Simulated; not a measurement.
# Single-point calculation of InSb

InSb (Pmm2, 2 atoms in the cell), computed with DFT PBEsol, scalar-relativistic, plane waves, PAW, PAW set soft_1, no spin polarisation.

The structure derives from a Materials Project entry. Figures and captions count atoms from 1; the log counts them from 0 in places.

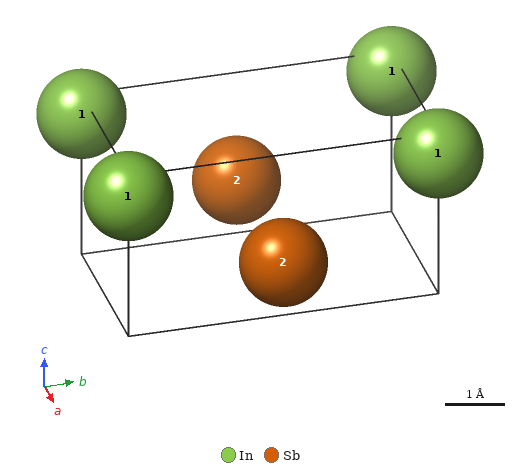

Fig. 1: The input geometry (spheres-only view of the cell of the calculation, seen at an oblique angle; atoms are numbered from 1 in the order of the input). An atom can appear more than once, as a periodic image.

**Results in brief**

```csv
quantity,value
outcome,converged
space group (tolerance 0.01 Å),Pmm2 (25)
electrons treated,28
free energy,−11933.5357 eV
Fermi energy,11.016 eV
gap on the k-point mesh,none (metallic)
pressure,1.65 GPa
largest force (length of the vector),0.051 eV/Å
hardware,"2 threads of Arm Neoverse N1, 98 GiB of memory available, shared host"
wall time,34 s (CPU time 67 s)
peak memory,0.56 GiB
```

The program warns: the PAW datasets were made with another functional.

**The input**
```yaml
crystal:
  lattice:
    - [2.9902884036, 0.0, 0.0]
    - [0.0, 5.5373072333, 0.0]
    - [0.0, 0.0, 3.1666589511]
  atoms:
    - { symbol: In, position: [0.0, 0.0, 0.8748044108] }
    - { symbol: Sb, position: [0.0, 0.5, 0.3282519294] }
basis:
  ecutwfc: 420
kpoints:
  mp_grid: { grid: [14, 8, 14] }
hamiltonian:
  xc: pbesol
  pseudopotentials: { kind: paw, paw: { folder: soft_1 } }
scf:
  occupations: { method: gaussian, width: 0.15 }
output:
  forces: true
  stress: true
  eigenvalues: true
  write_density: true
  write_potential: true
  elf: true
  volumetric_format: npy
```

Command:
```bash
dft run input.yaml --threads 2 --pin off --max-ram 4096MiB --backend cpu --events-out ev --progress --plain --runs-dir out
```

**Output**
```
Warning: [file] the record states the generating functional pbe (its physics header spells it `PBE`), which answers neither for hamiltonian.xc's functional nor for the pbesol family's — results may be inconsistent (PPs are generated against a specific XC)
Warning: [file] the record states the generating functional pbe (its physics header spells it `PBE`), which answers neither for hamiltonian.xc's functional nor for the pbesol family's — results may be inconsistent (PPs are generated against a specific XC)
Engine: dft, aarch64-unknown-linux-gnu
Pseudopotentials: kind: paw
Pseudopotential: In, paw, valence charge 13, recommended cutoff 420 eV (normal), [file]
Pseudopotential: Sb, paw, valence charge 15, recommended cutoff 420 eV (normal), [file]
Functional definition: PBEsol
  exchange = pbesol_x
  correlation = pbesol_c
Crystal: 2 atoms, lattice volume = 52.434 Å³
Basis set: ecut = 420 eV, 1029 PW (Γ), exchange–correlation on 40×80×48 points (8 copies of the dense FFT grid, shifted against one another)
Bands: 18, of which v1, the nominal top of the filled ones, is band 14 counted from 1 (13 counted from 0)
Symmetry: 4 space group operations
Space group: Pmm2 (ITA 25), of the structure as read, at distance tolerance 3.7e-5 Å
k-points: 320 of 1568 (time reversal used)
Non-local potential: In, projectors of the file, l = 0: 2, l = 1: 2, l = 2: 2, l = 3: 1
Non-local potential: Sb, projectors of the file, l = 0: 2, l = 1: 2, l = 2: 2, l = 3: 1
PAW form: soft (Blöchl's): semilocal exchange-correlation on the pseudo side does not see the compensation charge
PAW frozen core: In, regenerated for the run's functional, and the local potential with it (the file was generated under x = pbe(κ = 0.804, μ = 0.2195149727645171), c = pbe(β = 0.06672455060314922))
PAW frozen core: Sb, regenerated for the run's functional, and the local potential with it (the file was generated under x = pbe(κ = 0.804, μ = 0.2195149727645171), c = pbe(β = 0.06672455060314922))
PAW one-centre angular grid: In, 590 points (default); XC on 64 Gauss nodes
PAW one-centre angular grid: Sb, 590 points (default); XC on 64 Gauss nodes
Initial density: superposition of atomic densities (chi_scale 0.1, normalization cell, long waves kept (reshape's long-wave potential 0.02 eV rms))
Initial wavefunctions: pseudopotential atomic-orbital guess
Functional: x = pbesol(κ = 0.804, μ = 0.12345679012345678), c = pbesol(β = 0.046)
SCF iter   1: F=—  HF=-11933.786774 eV  |F-HF|=—  |Δ(HF+E_count)|=         —  Δρ=2.26e-2  dr2=9.83e-1  ethr=3.10e-3  ⟨swp⟩=5.8  Hψ=29236  notcnv=0
preconditioner: auto → Kerker (q_TF=auto, 2.457 Å⁻¹)  [metal: Δε(μ)=0.005 eV  Ē_g=14.340 eV  σ=0.150 eV  W_gap=0.02  n_scr=16 (ndim 8)  ℏωp=21.8 eV  f_vac=0.000  D(μ)=0.91/eV (n_scr^D=2)]
SCF iter   2: F=—  HF=-11933.638036 eV  |F-HF|=—  |Δ(HF+E_count)|=   1.49e-1  Δρ=1.41e-2  dr2=4.25e-1  ethr=3.10e-3  ⟨swp⟩=2.0  Hψ=9084  notcnv=0  defer=31
SCF iter   3: F=—  HF=-11933.536086 eV  |F-HF|=—  |Δ(HF+E_count)|=   1.02e-1  Δρ=1.95e-3  dr2=6.76e-3  ethr=1.52e-3  ⟨swp⟩=2.3  Hψ=7737  notcnv=0  defer=36
SCF iter   4: F=—  HF=-11933.535765 eV  |F-HF|=—  |Δ(HF+E_count)|=   3.21e-4  Δρ=1.02e-3  dr2=7.98e-4  ethr=2.41e-5  ⟨swp⟩=1.7  Hψ=8617  notcnv=0  defer=40
SCF iter   5: F=—  HF=-11933.535691 eV  |F-HF|=—  |Δ(HF+E_count)|=   7.40e-5  Δρ=2.80e-4  dr2=9.59e-5  ethr=2.85e-6  ⟨swp⟩=2.1  Hψ=7726  notcnv=0  defer=40
SCF iter   6: F=—  HF=-11933.535682 eV  |F-HF|=—  |Δ(HF+E_count)|=   9.52e-6  Δρ=7.05e-5  dr2=2.88e-6  ethr=3.43e-7  ⟨swp⟩=2.6  Hψ=8772  notcnv=0  defer=40
SCF iter   7: F=—  HF=-11933.535681 eV  |F-HF|=—  |Δ(HF+E_count)|=   7.33e-7  Δρ=1.90e-5  dr2=1.93e-7  ethr=1.03e-8  ⟨swp⟩=2.0  Hψ=8662  notcnv=0  defer=40
SCF iter   8: F=-11933.535681 eV  HF=-11933.535681 eV  |F-HF|=1.75e-9  |Δ(HF+E_count)|=   2.82e-8  Δρ=4.10e-6  dr2=1.15e-8  ethr=3.57e-10  ⟨swp⟩=10.8  Hψ=42269  notcnv=0
SCF 1 converged in 8 iterations: F = -11933.535681 eV  dr2 = 1.15e-8
  greatest PAW one-centre occupation: 0.996 electrons in one spin orbital (limit 2), on the Sb atom at site 1 (counted from 0), in its partial waves of l = 2
```

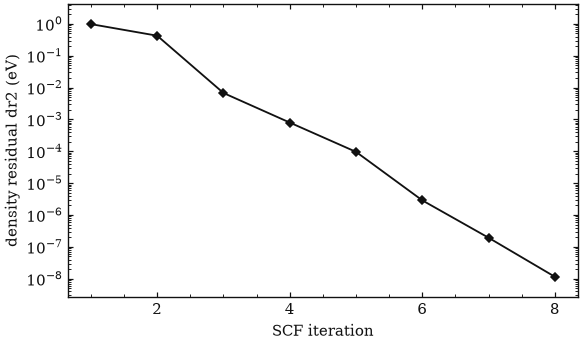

Fig. 2: Convergence of the self-consistent field: density residual dr2 against the SCF iteration. The residual falls at every step.

```
SCF converged after 8 iterations
Free energy (F): -11933.535681 eV
Harris-Foulkes:  -11933.535681 eV  (|F-HF|=1.75e-9)
Internal energy: -11933.522680 eV  (E = F + TS)
E sigma→0 (E₀):  -11933.529180 eV
Entropy (-TS):   -0.013001 eV (-6.501 meV/atom)
Fermi energy:    11.016167 eV
--- Per-component energies (eV) ---
  E_band       = -164.301033
  E_kinetic    = 381.634013
  E_local      = -2484.527467  (includes V_loc(G=0)·N_el)
  E_nonlocal   = 719.281098
  E_hartree    = 1016.071149
  E_xc         = -241.472510
  E_vxc        = -182.307100  (∫ρ·V_xc dr)
  E_paw        = -8603.158395  (= ΣΔE_a)
  E_vpaw       = -630.526222  (= ΣTr[D̂ρ^β])
  E_aug_tail   = 0.000272  (compensation charges beyond the density's cutoff)
  E_ewald      = -2721.918597
  E_core_change = 0.567759  (= ΣΔE_core)
  E_smearing   = -0.013001  (= −TS)
  E_closure    = 0.000000  (closes the sum)
  Σ components = -11933.535681   (vs F -11933.535681, Δ=0.00e0)
--- Forces (eV/Å), atoms counted from 1 ---
  atom   1  In     0.00000000    -0.00000000    -0.05084226
  atom   2  Sb     0.00000000     0.00000000     0.05084044
  max |Σ_I F_I| component: 1.82e-6 eV/Å
--- Stress (GPa, compression-positive) ---
        1.575406       0.000000       0.000000
        0.000000       1.785013       0.000000
        0.000000       0.000000       1.579626
  P = ⅓ Tr σ = 1.6467 GPa (16.467 kbar)
--- Band table (eV; the first three rows and the last of 320) ---
  k-point 0: bands = ["-18.1730", "-18.0449", "-17.9880", "-17.9664", "-17.9589", "-3.8243", "-3.6210", "-3.3165", "-3.1994", "-3.1257", "-1.1007", "4.7000", "6.1059", "13.8168", "15.6103", "17.8266", "18.3685", "19.4293"]
  k-point 1: bands = ["-18.1693", "-18.0418", "-17.9902", "-17.9681", "-17.9588", "-3.8134", "-3.6074", "-3.3288", "-3.1987", "-3.1327", "-1.0278", "4.7640", "6.1972", "12.9568", "15.6866", "18.0808", "18.1546", "19.1293"]
  k-point 2: bands = ["-18.1599", "-18.0322", "-17.9962", "-17.9729", "-17.9583", "-3.7868", "-3.5655", "-3.3628", "-3.1965", "-3.1521", "-0.8098", "4.9527", "6.4680", "11.3695", "15.9110", "16.6954", "17.1532", "19.9648"]
  k-point 319: bands = ["-18.0807", "-18.0285", "-18.0235", "-17.9537", "-17.8845", "-3.6047", "-3.5037", "-3.4691", "-3.2605", "-2.9177", "4.9220", "7.7827", "7.8752", "9.3607", "10.4429", "11.0843", "13.6249", "14.7308"]
```

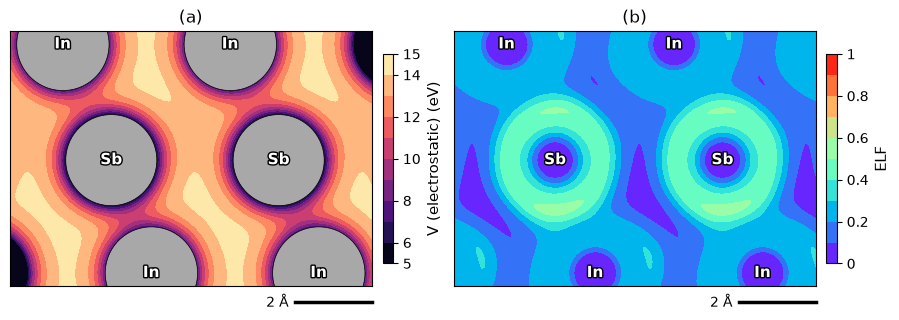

Fig. 3: (a) electrostatic potential energy of an electron; (b) ELF on the (111) plane of the conventional cell. Grey discs, where drawn, cover atomic cores. The section cuts through In and Sb sites. In–Sb (3.27 Å): the ELF is about 0.35 at the midpoint (nearly free electrons, as in a simple metal). Outside the cores the potential energy rises away from the atoms and is highest about 2.0 Å from the nearest atoms; outside the discs it spans about 9 eV, and its zero is arbitrary. In a PAW calculation such maps are meaningful between the atoms, not at the nuclei.

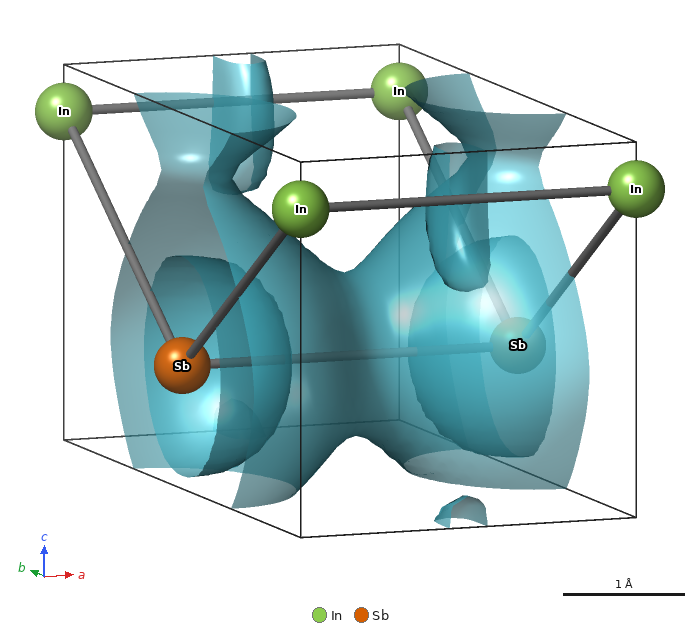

Fig. 4: Isosurface of the electron localisation function at 0.4 (cyan), seen slightly off an axis. Only the valence region is drawn (cores and ρ < 0.01 e/Å³ removed). Sticks mark near contacts. The outline is the cell set on symmetry axes. Profiles from the grid: In–In (2.99 Å): the ELF is about 0.45 at the midpoint (metallic bonding. Sb–Sb (2.99 Å): the ELF is about 0.55 at the midpoint, which marks metallic bonding.
